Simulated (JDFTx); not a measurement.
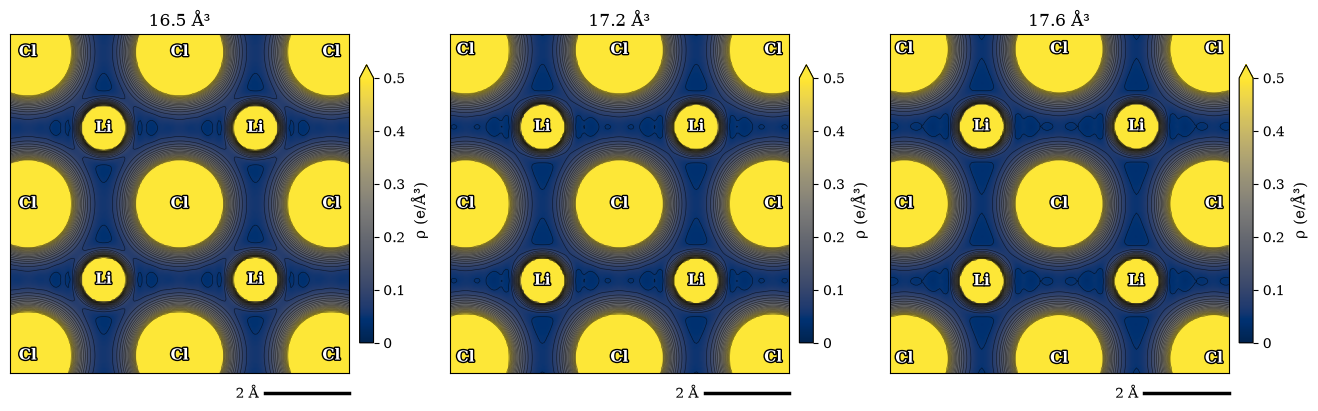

LiCl. The valence pseudo-density of cells scaled evenly to different volumes (given per atom above each panel), on the (110) plane of each (indices in the axes of the cell below), at one length scale and on one colour scale.

All numbers below come from JDFTx, Kohn-Sham DFT of a periodic cell, r2SCAN, SG15-PBE-1.2.

In a pseudopotential calculation such maps are meaningful between the atoms, not at the nuclei.

The largest cell:

```cif
data_structure
_symmetry_space_group_name_H-M 'P 1'
_symmetry_Int_Tables_number 1
_cell_length_a 3.6749
_cell_length_b 3.6749
_cell_length_c 3.6749
_cell_angle_alpha 60.000
_cell_angle_beta 60.000
_cell_angle_gamma 60.000
_cell_volume 35.09
loop_
_atom_site_label
_atom_site_type_symbol
_atom_site_fract_x
_atom_site_fract_y
_atom_site_fract_z
_atom_site_occupancy
Cl1 Cl 0.50000 0.50000 0.50000 1
Li1 Li 0.00000 0.00000 0.00000 1
```

| volume (Å³/atom) | Li–Cl contact in the plane (Å) | ρ at its midpoint (e/Å³) | pressure (GPa) | gap on the mesh (eV) | 
| --- | --- | --- | --- | --- |
| 16.53 | 2.548 | 0.223 | 0.5 | 7.26 | 
| 16.87 | 2.565 | ? | ? | ? | 
| 17.21 | 2.582 | 0.209 | −0.8 | 7.02 | 
| 17.55 | 2.599 | 0.202 | −1.4 | 6.91 | 

> Estimate the missing row, and compare with the calculation.

Over the known rows ln ρ falls by 1.93 per Å of Li–Cl distance (a least-squares line), which gives 0.216 e/Å³ at 2.565 Å; the calculation gives 0.215 e/Å³. For the pressure, a straight line in volume between the neighbouring rows gives −0.2 GPa; the calculation gives −0.2. For the gap on the mesh, a straight line in volume between the neighbouring rows gives 7.14 eV; the calculation gives 7.14.

Timing: 4 timed runs behind this (r2SCAN equation of state; inputs of 2 atoms) needed 2.7 to 3.8 min of wall time each, on one thread of Arm Neoverse V2. Launch command: `jdftx -c 1 -i LiCl.in -o LiCl.out`. The hosts were shared with other jobs, which can slow a run.
